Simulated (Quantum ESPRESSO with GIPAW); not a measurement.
# Solid-state NMR of Si3N4 by GIPAW

Wanted: NMR shieldings for each site of Si3N4.

Program: Quantum ESPRESSO with GIPAW 8.0dev (patched build). Level of theory: DFT, PBEsol, plane-wave PAW (pslibrary 1.0.0 recipes), scalar-relativistic, GIPAW; a patched development version of the program. Results are calculated unless marked as measured.

### 1. The starting structure

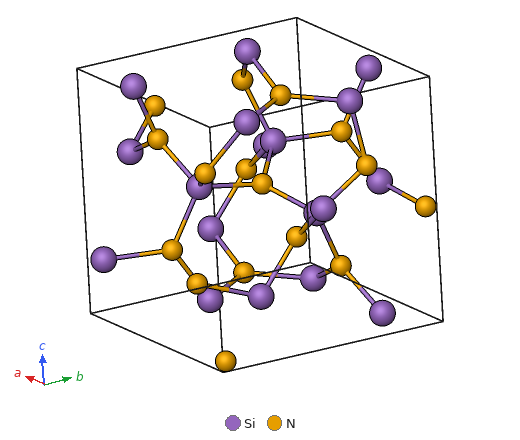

The starting structure, seen from a free direction (silicon purple, nitrogen orange). This picture shows the conventional cell, with its axes. Bonds to atoms that aren't drawn are left out. Some periodic images of atoms are drawn too.

As a file:

```cif
data_structure
_symmetry_space_group_name_H-M 'P 1'
_symmetry_Int_Tables_number 1
_cell_length_a 5.6073
_cell_length_b 5.6073
_cell_length_c 5.6073
_cell_angle_alpha 109.471
_cell_angle_beta 109.471
_cell_angle_gamma 109.471
_cell_volume 135.72
loop_
_atom_site_label
_atom_site_type_symbol
_atom_site_fract_x
_atom_site_fract_y
_atom_site_fract_z
_atom_site_occupancy
Si1 Si 0.37500 0.62500 0.75000 1
Si2 Si 0.12500 0.87500 0.25000 1
Si3 Si 0.62500 0.75000 0.37500 1
Si4 Si 0.75000 0.37500 0.62500 1
Si5 Si 0.87500 0.25000 0.12500 1
Si6 Si 0.25000 0.12500 0.87500 1
N7 N 0.50000 0.00000 0.43720 1
N8 N 0.00000 0.93720 0.50000 1
N9 N 0.06280 0.06280 0.06280 1
N10 N 0.93720 0.50000 0.00000 1
N11 N 0.00000 0.43720 0.50000 1
N12 N 0.50000 0.00000 0.93720 1
N13 N 0.43720 0.50000 0.00000 1
N14 N 0.56280 0.56280 0.56280 1
```

The cell is an entry of the Crystallography Open Database; it need not be the form that is stable at ambient conditions.

A relaxation of the atoms beforehand (Quantum ESPRESSO with GIPAW) moved none by more than 0.003 Å.

### 2. The SCF step

GIPAW is a response on top of the ground state, so the wavefunctions come first. Their errors pass straight into the induced current, hence the tight threshold. No empty states are asked for: the response is solved without them. The mesh has a spacing of 0.35 Å⁻¹ at most. The PAW files were made with ld1.x from the pslibrary 1.0.0 recipes, with GIPAW reconstruction switched on.

scf.in reads:

```
&control
  calculation = 'scf'
  prefix = 'x'
  outdir = './tmp/'
  pseudo_dir = './'
/
&system
  ibrav = 0
  nat = 14
  ntyp = 2
  ecutwfc = 55
  ecutrho = 340
  nbnd = 32
/
&electrons
  conv_thr = 1.0d-10
  mixing_beta = 0.7
  electron_maxstep = 100
/
ATOMIC_SPECIES
  Si 28.085 Si.pbesol-n-kjpaw_psl.1.0.0-gipaw.UPF
  N 14.007 N.pbesol-n-kjpaw_psl.1.0.0-gipaw.UPF
CELL_PARAMETERS angstrom
  -3.23735000 3.23735000 3.23735000
  3.23735000 -3.23735000 3.23735000
  3.23735000 3.23735000 -3.23735000
ATOMIC_POSITIONS crystal
  Si 0.37500000 0.62500000 0.75000000
  Si 0.12500000 0.87500000 0.25000000
  Si 0.62500000 0.75000000 0.37500000
  Si 0.75000000 0.37500000 0.62500000
  Si 0.87500000 0.25000000 0.12500000
  Si 0.25000000 0.12500000 0.87500000
  N 0.50000000 -0.00000000 0.43720000
  N -0.00000000 0.93720000 0.50000000
  N 0.06280000 0.06280000 0.06280000
  N 0.93720000 0.50000000 0.00000000
  N -0.00000000 0.43720000 0.50000000
  N 0.50000000 -0.00000000 0.93720000
  N 0.43720000 0.50000000 0.00000000
  N 0.56280000 0.56280000 0.56280000
K_POINTS automatic
  4 4 4 0 0 0
```

Started as:

```bash
mpirun -np 4 pw.x -nk 4 -in scf.in > scf.out
```

The program printed:

```text
[...]
as large as its charge; the limit is 4.5
     Functions over the limit replaced by smooth ones with the moment of the charge, as mend_augmentation asks: 2
     This moves results (see INPUT_PW). Waves and levels in the save fit builds from 8.0dev_s219 on
     using ibrav=0 with symmetry is DISCOURAGED, use correct ibrav instead

     bravais-lattice index     =            0
     lattice parameter (alat)  =      10.5962  a.u.
     unit-cell volume          =     915.8525 (a.u.)^3
     number of atoms/cell      =           14
     number of atomic types    =            2
     number of electrons       =        64.00
     number of Kohn-Sham states=           32
     kinetic-energy cutoff     =      55.0000  Ry
     charge density cutoff     =     340.0000  Ry
     scf convergence threshold =      1.0E-10
     mixing beta               =       0.7000
     number of iterations used =            8  plain     mixing
     Exchange-correlation= SLA-PW-PSX-PSC
                           (   1   4  10   8   0   0   0)
[...]
Si                4.00    28.08500     Si( 1.00)
     N                 5.00    14.00700     N ( 1.00)

     24 Sym. Ops. (no inversion) found (21 have fractional translation)
[...]
number of k points=     8
[...]
Dense  grid:    96987 G-vectors     FFT dimensions: (  64,  64,  64)

     Smooth grid:    50357 G-vectors     FFT dimensions: (  54,  54,  54)

     Check: negative core charge=   -0.000004

     Initial potential from superposition of free atoms

     starting charge      63.9967, renormalised to      64.0000
     Starting wfcs are   56 randomized atomic wfcs

     Self-consistent Calculation

     iteration #  1     ecut=    55.00 Ry     beta= 0.70
     Davidson diagonalization with overlap
     ethr =  1.00E-02,  avg # of iterations =  2.0

     total energy              =    -495.86616865 Ry
     estimated scf accuracy    <       3.76863485 Ry

     iteration #  2     ecut=    55.00 Ry     beta= 0.70
     Davidson diagonalization with overlap
     ethr =  5.89E-03,  avg # of iterations =  2.2

     total energy              =    -497.13397361 Ry
     estimated scf accuracy    <       1.84416254 Ry

     iteration #  3     ecut=    55.00 Ry     beta= 0.70
     Davidson diagonalization with overlap
     ethr =  2.88E-03,  avg # of iterations =  2.0

     total energy              =    -497.37747256 Ry
     estimated scf accuracy    <       0.03206719 Ry

[...]
total energy              =    -497.39832179 Ry
[...]
iteration # 13     ecut=    55.00 Ry     beta= 0.70
     Davidson diagonalization with overlap
     ethr =  3.40E-12,  avg # of iterations =  2.6

     total energy              =    -497.39832179 Ry
     estimated scf accuracy    <          2.0E-10 Ry

     iteration # 14     ecut=    55.00 Ry     beta= 0.70
     Davidson diagonalization with overlap
     ethr =  3.16E-13,  avg # of iterations =  4.4

     End of self-consistent calculation
     [one-electron energies left out]

!    total energy              =    -497.39832179 Ry
     total all-electron energy =     -4348.204127 Ry
     estimated scf accuracy    <          3.9E-12 Ry

     The total energy is the sum of the following terms:
     one-electron contribution =       8.12376170 Ry
     hartree contribution      =      40.55454599 Ry
     xc contribution           =     -83.89067430 Ry
     ewald contribution        =    -193.91166245 Ry
     one-center paw contrib.   =    -268.27429273 Ry

     convergence has been achieved in  14 iterations
[...]
JOB DONE.
```

The job ended after 37 s (4 MPI ranks of Arm Neoverse V1, shared host; peak memory 0.84 GiB).

It converged in 14 cycles to an estimated accuracy of 4e-12 Ry, on 8 irreducible k-points.

### 3. GIPAW: job nmr

The job finds the current that a weak uniform field induces (applied as a long wave, q_gipaw) and the field that this current makes at each nucleus. On atoms with p or d valence electrons much of the paramagnetic part arises close to the nucleus, where the PAW partial waves rebuild the true states. pawproj makes the reconstruction use the PAW data sets' own projectors.

nmr.in reads:

```
&inputgipaw
  job = 'nmr'
  prefix = 'x'
  tmp_dir = './tmp/'
  restart_mode = 'from_scratch'
  verbosity = 'low'
  q_gipaw = 0.01
  spline_ps = .true.
  conv_threshold = 1.0d-11
  use_nmr_macroscopic_shape = .false.
  pawproj(1) = .true.
  pawproj(2) = .true.
/
```

Started as:

```bash
mpirun -np 4 gipaw.x -in nmr.in > nmr.out
```

The program printed:

```text
[banner, memory and clock lines left out]
[a note of our patched build left out]

     Parallelizing q-star over 1 images

     IMPORTANT: XC functional enforced from input :
     Exchange-correlation= PBESOL
                           (   1   4  10   8   0   0   0)
     Any further DFT definition will be discarded
     Please, verify this is what you really want

     In N.pbesol-n-kjpaw_psl.1.0.0-gipaw.UPF the largest augmentation function (projectors 1 and 4, L = 1) is 9.4 times
     as large as its charge; the limit is 4.5
     Functions over the limit replaced by smooth ones with the moment of the charge, as in the saved run: 2

     Check: negative core charge=   -0.000004
[...]
alpha_pv=     36.3313 eV

     spline_ps is .false., expect some extrapolation errors

     q-space interpolation up to    66.00 Rydberg

     GIPAW job: nmr
     NMR macroscopic correction: no
[...]
Computing the magnetic susceptibility     isolve=0    ethr=  0.1000E-10
     Starting from scratch
     k-point #    1 of     8      pool #  1    cpu time:       1.4
[...]
End of magnetic susceptibility calculation

     f-sum rule (1st term):
           -63.1757          0.0000         -0.0000
             0.0000        -63.1757          0.0000
            -0.0000         -0.0000        -63.1757

     f-sum rule (2nd term):
            -1.0206         -0.0000         -0.0000
            -0.0000         -1.0206         -0.0000
            -0.0000         -0.0000         -1.0206

     f-sum rule (should be   -64.1933):
           -64.1963          0.0000         -0.0000
             0.0000        -64.1963          0.0000
            -0.0000         -0.0000        -64.1963

[... susceptibilities left out ...]
     Contributions to the NMR chemical shifts: -------------------------------

     Macroscopic shape contribution in ppm:                    0.00
             0.0000          0.0000          0.0000
             0.0000          0.0000          0.0000
             0.0000          0.0000          0.0000

     Core contribution in ppm:

     Atom  1  Si  pos: (  0.577350  0.288675  0.144338)  core sigma:         836.91
     Atom  2  Si  pos: (  0.577350 -0.288675  0.433013)  core sigma:         836.91
     Atom  3  Si  pos: (  0.288675  0.144338  0.577350)  core sigma:         836.91
     Atom  4  Si  pos: (  0.144338  0.577350  0.288675)  core sigma:         836.91
     Atom  5  Si  pos: ( -0.288675  0.433013  0.577350)  core sigma:         836.91
     Atom  6  Si  pos: (  0.433013  0.577350 -0.288675)  core sigma:         836.91
     Atom  7  N   pos: ( -0.036258  0.541093  0.036258)  core sigma:         235.22
     Atom  8  N   pos: (  0.829768 -0.252418  0.252418)  core sigma:         235.22
     Atom  9  N   pos: (  0.036258  0.036258  0.036258)  core sigma:         235.22
     Atom 10  N   pos: ( -0.252418  0.252418  0.829768)  core sigma:         235.22
     Atom 11  N   pos: (  0.541093  0.036258 -0.036258)  core sigma:         235.22
     Atom 12  N   pos: (  0.252418  0.829768 -0.252418)  core sigma:         235.22
     Atom 13  N   pos: (  0.036258 -0.036258  0.541093)  core sigma:         235.22
     Atom 14  N   pos: (  0.324933  0.324933  0.324933)  core sigma:         235.22

     Bare contribution in ppm:

     Atom  1  Si  pos: (  0.577350  0.288675  0.144338)  bare sigma:         -31.53
[...]
Atom  2  Si  pos: (  0.577350 -0.288675  0.433013)  bare sigma:         -31.53
[...]
Atom  3  Si  pos: (  0.288675  0.144338  0.577350)  bare sigma:         -31.53
[...]
Atom  4  Si  pos: (  0.144338  0.577350  0.288675)  bare sigma:         -31.53
[...]
Atom  5  Si  pos: ( -0.288675  0.433013  0.577350)  bare sigma:         -31.53
[...]
Atom  6  Si  pos: (  0.433013  0.577350 -0.288675)  bare sigma:         -31.53
[...]
Atom  7  N   pos: ( -0.036258  0.541093  0.036258)  bare sigma:           2.21
[...]
Atom  8  N   pos: (  0.829768 -0.252418  0.252418)  bare sigma:           2.21
[...]
Atom  9  N   pos: (  0.036258  0.036258  0.036258)  bare sigma:           2.21
[...]
Atom 10  N   pos: ( -0.252418  0.252418  0.829768)  bare sigma:           2.21
[...]
Atom 11  N   pos: (  0.541093  0.036258 -0.036258)  bare sigma:           2.21
[...]
Atom 12  N   pos: (  0.252418  0.829768 -0.252418)  bare sigma:           2.21
[...]
Atom 13  N   pos: (  0.036258 -0.036258  0.541093)  bare sigma:           2.21
[...]
Atom 14  N   pos: (  0.324933  0.324933  0.324933)  bare sigma:           2.21
[...]
Diamagnetic contribution in ppm:

     Atom  1  Si  pos: (  0.577350  0.288675  0.144338)  dia sigma:           1.80
[...]
Atom  2  Si  pos: (  0.577350 -0.288675  0.433013)  dia sigma:           1.80
[...]
Atom  3  Si  pos: (  0.288675  0.144338  0.577350)  dia sigma:           1.80
[...]
Atom  4  Si  pos: (  0.144338  0.577350  0.288675)  dia sigma:           1.80
[...]
Atom  5  Si  pos: ( -0.288675  0.433013  0.577350)  para sigma:        -443.09
[...]
Atom  6  Si  pos: (  0.433013  0.577350 -0.288675)  para sigma:        -443.09
[...]
Atom  7  N   pos: ( -0.036258  0.541093  0.036258)  para sigma:         -84.30
[...]
Atom  8  N   pos: (  0.829768 -0.252418  0.252418)  para sigma:         -84.30
[...]
Atom  9  N   pos: (  0.036258  0.036258  0.036258)  para sigma:         -84.30
[...]
Atom 10  N   pos: ( -0.252418  0.252418  0.829768)  para sigma:         -84.30
[...]
Atom 11  N   pos: (  0.541093  0.036258 -0.036258)  para sigma:         -84.30
[...]
Atom 12  N   pos: (  0.252418  0.829768 -0.252418)  para sigma:         -84.30
[...]
Atom 13  N   pos: (  0.036258 -0.036258  0.541093)  para sigma:         -84.30
[...]
Atom 14  N   pos: (  0.324933  0.324933  0.324933)  para sigma:         -84.30
[...]
Paramagnetic US occ-occ contribution in ppm:

     Atom  1  Si  pos: (  0.577350  0.288675  0.144338)  para_oo sigma:          -2.85
[...]
Atom  2  Si  pos: (  0.577350 -0.288675  0.433013)  para_oo sigma:          -2.85
[...]
Atom  3  Si  pos: (  0.288675  0.144338  0.577350)  para_oo sigma:          -2.85
[...]
Atom  4  Si  pos: (  0.144338  0.577350  0.288675)  para_oo sigma:          -2.85
[...]
Atom  5  Si  pos: ( -0.288675  0.433013  0.577350)  para_oo sigma:          -2.85
[...]
Atom  6  Si  pos: (  0.433013  0.577350 -0.288675)  para_oo sigma:          -2.85
[...]
Atom  7  N   pos: ( -0.036258  0.541093  0.036258)  para_oo sigma:          -1.11
[...]
Atom  8  N   pos: (  0.829768 -0.252418  0.252418)  para_oo sigma:          -1.11
[...]
Atom  9  N   pos: (  0.036258  0.036258  0.036258)  para_oo sigma:          -1.11
[...]
Atom 10  N   pos: ( -0.252418  0.252418  0.829768)  para_oo sigma:          -1.11
[...]
Atom 11  N   pos: (  0.541093  0.036258 -0.036258)  para_oo sigma:          -1.11
[...]
Atom 12  N   pos: (  0.252418  0.829768 -0.252418)  para_oo sigma:          -1.11
[...]
Atom 13  N   pos: (  0.036258 -0.036258  0.541093)  para_oo sigma:          -1.11
[...]
Atom 14  N   pos: (  0.324933  0.324933  0.324933)  para_oo sigma:          -1.11
[...]
Paramagnetic US L_R Q_R contribution in ppm:

     Atom  1  Si  pos: (  0.577350  0.288675  0.144338)  para_lq sigma:          10.29
[...]
Atom  2  Si  pos: (  0.577350 -0.288675  0.433013)  para_lq sigma:          10.29
[...]
Atom  3  Si  pos: (  0.288675  0.144338  0.577350)  para_lq sigma:          10.29
[...]
Atom  4  Si  pos: (  0.144338  0.577350  0.288675)  para_lq sigma:          10.29
[...]
Atom  5  Si  pos: ( -0.288675  0.433013  0.577350)  para_lq sigma:          10.29
[...]
Atom  6  Si  pos: (  0.433013  0.577350 -0.288675)  para_lq sigma:          10.29
[...]
Atom  7  N   pos: ( -0.036258  0.541093  0.036258)  para_lq sigma:         -50.71
[...]
Atom  8  N   pos: (  0.829768 -0.252418  0.252418)  para_lq sigma:         -50.71
[...]
Atom  9  N   pos: (  0.036258  0.036258  0.036258)  para_lq sigma:         -50.71
[...]
Atom 10  N   pos: ( -0.252418  0.252418  0.829768)  para_lq sigma:         -50.71
[...]
Atom 11  N   pos: (  0.541093  0.036258 -0.036258)  para_lq sigma:         -50.71
[...]
Atom 12  N   pos: (  0.252418  0.829768 -0.252418)  para_lq sigma:         -50.71
[...]
Atom 13  N   pos: (  0.036258 -0.036258  0.541093)  para_lq sigma:         -50.71
[...]
Atom 14  N   pos: (  0.324933  0.324933  0.324933)  para_lq sigma:         -50.71
[...]
Total NMR chemical shifts in ppm: ---------------------------------------
     (adopting the Simpson convention for anisotropy and asymmetry)-----------

     Atom  1  Si  pos: (  0.577350  0.288675  0.144338)  Total sigma:         371.53
           363.0056        -13.1148          0.0000
            13.1148        363.0056          0.0000
             0.0000          0.0000        388.5922

     Si      1    anisotropy:     25.59    eta:    0.0000
[...]
Atom  2  Si  pos: (  0.577350 -0.288675  0.433013)  Total sigma:         371.53
[... its tensor is left out ...]
     Atom  3  Si  pos: (  0.288675  0.144338  0.577350)  Total sigma:         371.53
[... its tensor is left out ...]
     Atom  4  Si  pos: (  0.144338  0.577350  0.288675)  Total sigma:         371.53
[... its tensor is left out ...]
     Atom  5  Si  pos: ( -0.288675  0.433013  0.577350)  Total sigma:         371.53
[... its tensor is left out ...]
     Atom  6  Si  pos: (  0.433013  0.577350 -0.288675)  Total sigma:         371.53
[... its tensor is left out ...]
     Atom  7  N   pos: ( -0.036258  0.541093  0.036258)  Total sigma:         108.45
           108.4465         11.4641        -20.2094
            20.2094        108.4465        -11.4641
           -11.4641        -20.2094        108.4465

     N       7    anisotropy:     47.51    eta:    0.0000
[...]
Atom  8  N   pos: (  0.829768 -0.252418  0.252418)  Total sigma:         108.45
[... its tensor is left out ...]
     Atom  9  N   pos: (  0.036258  0.036258  0.036258)  Total sigma:         108.45
[... its tensor is left out ...]
     Atom 10  N   pos: ( -0.252418  0.252418  0.829768)  Total sigma:         108.45
[... its tensor is left out ...]
     Atom 11  N   pos: (  0.541093  0.036258 -0.036258)  Total sigma:         108.45
[... its tensor is left out ...]
     Atom 12  N   pos: (  0.252418  0.829768 -0.252418)  Total sigma:         108.45
[... its tensor is left out ...]
     Atom 13  N   pos: (  0.036258 -0.036258  0.541093)  Total sigma:         108.45
[... its tensor is left out ...]
     Atom 14  N   pos: (  0.324933  0.324933  0.324933)  Total sigma:         108.45
[... its tensor is left out ...]
```

Run time: 6.4 min. Hardware: 4 MPI ranks; peak memory 0.49 GiB; 26 min of CPU time.

The f-sum rule is met to 0.0030 of 64.2 (0.005 %). Converged shieldings require that this miss be small, but a small miss does not prove them. This build smooths some augmentation functions of the files as it reads them, which, it says, moves results; by how much was not measured here.

From the symmetric part of each tensor, with principal values σ11 ≤ σ22 ≤ σ33: σ_iso is their mean, the span is σ33 − σ11 and the skew 3(σ_iso − σ22)/span. (gipaw.x prints an anisotropy in another convention.)

| site | atom no. | atoms in cell | σ_iso (ppm) | span (ppm) | skew |
| --- | --- | --- | --- | --- | --- |
| Si | 1 | 6 | 371.5 | 25.6 | 1.00 |
| N | 7 | 8 | 108.4 | 47.5 | 1.00 |

The macroscopic shape term is switched off. For a spherical sample the valence susceptibility of this run would add about 9 ppm to every site, a rough estimate, since the susceptibility converges slowly and lacks part of the PAW terms. Differences within the crystal don't depend on it, but shieldings of different compounds can't be compared to better than a few ppm without it.

An axis of order three or more runs through Si and N, so two principal values coincide and the skew is ±1. In this run the largest span is that of N (site symmetry 3), with principal values 92.6, 92.6 and 140.1 ppm.

How the isotropic values are made up (ppm). The core part is that of the free atom's core; bare is the current of the smooth valence states; the last two are what the PAW spheres add to the diamagnetic and the paramagnetic current:

| site | core | bare | reconstruction, dia | reconstruction, para |
| --- | --- | --- | --- | --- |
| Si | 836.9 | -31.5 | 1.8 | -435.7 |
| N | 235.2 | 2.2 | 7.1 | -136.1 |

### 4. NMR parameters by site

Covalently bonded atoms count as neighbours within 1.18 times the sum of their radii. Otherwise a cation's neighbours lie within 1.2 times its shortest bond (1.3 for large cations, each anion's radius taken off where they differ), and an anion's are the cations that count it.

| site | atom no. | atoms in cell | surroundings | bonds (Å) | σ_iso (ppm) |
| --- | --- | --- | --- | --- | --- |
| Si | 1 | 6 | SiN4 | 1.752 | 371.5 |
| N | 7 | 8 | bound to Si3 | 1.752 | 108.4 |

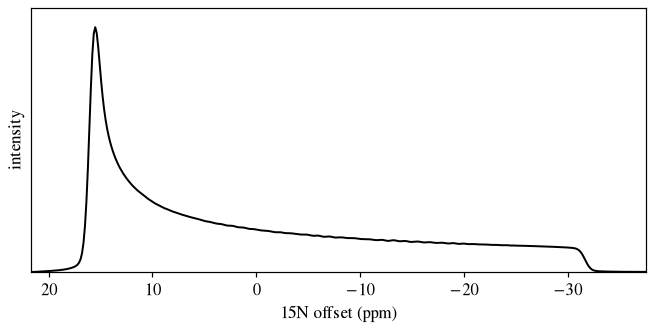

Simulated spectrum: 15N static powder, 20 T (86.3 MHz), lines broadened by 1 ppm; the axis counts ppm from the isotropic position of N, as −Δσ; rigid lattice, with dipolar and J couplings left out. Most prominent maxima (ppm: height): 15.5: 1.00.

### 5. Summary of results

```
29Si shielding without shape term : 371.5 ppm
15N shielding without shape term  : 108.4 ppm
```

In words: 29Si has one site (SiN4), with isotropic shielding 371.5 ppm (shape term left out). A shift needs a reference, δ = σ_ref − σ, fixed on measured compounds; for 29Si of this kind at this level too few were at hand, or they scattered too widely about a line, so none is given. No sound run at another cutoff or mesh is at hand, so convergence rests on the f-sum rule and on experience with these files. This build of gipaw.x prints that it is not audited and that its numbers are no references by themselves. It also reports spline_ps as false although the input sets it; why was not traced.

[Banner, clock, file and message-heading lines were taken out of the pw.x and gipaw.x logs.]

[Logs are printed without paths, hosts, clocks, repeated set-up lines and the standing remarks that a program may print on its own settings, such as how far it seeks lower states.]

[Hosts, paths, dates, database ids (printed as entryN), source tags and the programs' standing remarks are cut or masked in the printed files.]

[Where no reference line passes its bar on scatter, no shift is given, so a measured shift of this compound may stand uncompared.]
